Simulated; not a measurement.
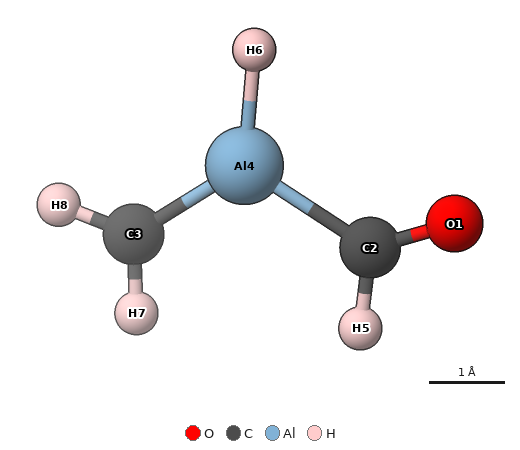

Figure 1. The structure (ball-and-stick view, seen at a tilt; atoms are numbered from 1 in the order of the input). Sticks mark near contacts.

# Single-point calculation, with input and output: C2H4AlO (charge −1)

The run: single-point calculation of C2H4AlO, charge −1. Method and program: RKS B3LYP-D4/def2-TZVPPD.

The geometry comes from this level: PBE0-D4/def2-TZVPD.

The input:
```yaml
crystal:
  periodic: [false, false, false]
  atoms:
    - {symbol: O, position_ang: [-0.294541, 2.852314, -0.145570]}
    - {symbol: C, position_ang: [-0.123581, 1.666447, -0.394784]}
    - {symbol: C, position_ang: [0.171646, -1.549621, 0.006183]}
    - {symbol: Al, position_ang: [-0.137544, 0.058304, 0.839276]}
    - {symbol: H, position_ang: [0.073805, 1.421070, -1.485845]}
    - {symbol: H, position_ang: [-0.415065, 0.351098, 2.406336]}
    - {symbol: H, position_ang: [0.347332, -1.618824, -1.070442]}
    - {symbol: H, position_ang: [0.207234, -2.533531, 0.477763]}
basis:
  gaussian: {orbitals: "def2-TZVPPD.json"}
total_charge: -1
hamiltonian: {xc: {name: B3LYP}, dispersion: d4}
```

Launch command:
```bash
dft run in.yaml --threads 2 --pin off --events-out ev --progress --plain --max-ram 4352MiB
```

Log:
```
Functional definition: B3LYP
  name "B3LYP"
  cite "Stephens, Devlin, Chabalowski & Frisch, J. Phys. Chem. 98, 11623 (1994) doi:10.1021/j100096a001"
  cite "Becke, Phys. Rev. A 38, 3098 (1988) doi:10.1103/PhysRevA.38.3098"
  cite "Lee, Yang & Parr, Phys. Rev. B 37, 785 (1988) doi:10.1103/PhysRevB.37.785"
  cite "Vosko, Wilk & Nusair, Can. J. Phys. 58, 1200 (1980) doi:10.1139/p80-159"
  parameter a0 = 0.2
  parameter ax = 0.72
  parameter ac = 0.81
  exchange = (1 - a0 - ax)*slater_x + ax*b88_x + a0*exact_x
  correlation = (1 - ac)*vwn_rpa_c + ac*lyp_c
1076 factors; their error is unknown
mean field evaluation 1: about -10776.2882 eV, gradient 5.7e1 eV
mean field evaluation 2: about -10742.3343 eV, gradient 9.9e1 eV
mean field evaluation 4: about -10784.7562 eV, gradient 1.5e1 eV
mean field evaluation 8: about -10785.1618 eV, gradient 9.9e-2 eV
mean field evaluation 16: about -10785.1782 eV, gradient 4.4e-5 eV
mean field -10785.17818028 eV, -396.3479876691 hartree, gradient 4.4e-5 eV, S^2 0.000000; 0 other end points of the search recorded, 0 dependent functions left out
reference -10785.17847877 eV, -396.3479986382 hartree; 19, 19 occupied and 211, 211 virtual orbitals, 1076 factors
Total energy: -10785.42198279 eV, -396.3569472458 hartree
```

Key numbers:

```tsv
quantity	value
outcome	converged
total energy	−10785.4220 eV
mean-field energy	−10785.1785 eV
dispersion energy	−0.2435 eV
SCF solution under orbital rotations	stable
hardware	2 threads of Arm Neoverse V2, 23 GiB of memory available, shared host
wall time	3.3 s (CPU time 6.4 s)
peak memory	0.36 GiB
```
